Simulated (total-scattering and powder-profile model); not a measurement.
# Reading crystallite size from peak widths: Na₂FeO₄

Na₂FeO₄ in the orthorhombic space group Cmcm, with a = 5.890 Å, b = 9.346 Å and c = 7.225 Å (computed by DFT). The lines were simulated for X-rays of 0.4592 Å with everything equal but the crystallites: large ones, ones of 100 nm and 20 nm, and ones with a microstrain of 0.1 %. The left panel shows the shape that the simulation gives one line, without its neighbours; the right one shows the widths of all lines.

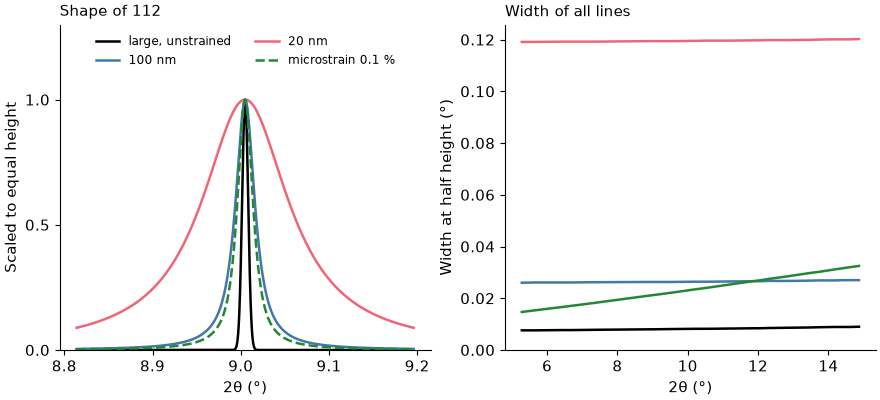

(112) at 9.0° is 0.008° wide for large, unstrained crystallites, which is the instrument's share, and 0.119° for crystallites of 20 nm. Scherrer's formula D = 0.9λ/(β cos θ), with the difference of 0.111° as β, gives 21 nm, close to the 20 nm put in. Microstrain, a spread of the lattice constants, broadens lines by 4ε tan θ and so acts most at high angles, while the size broadens them by 1/cos θ, nearly evenly at low angles. That difference tells the two apart. The structure is taken as given: this run doesn't tell whether it is the form that the compound takes at room conditions.
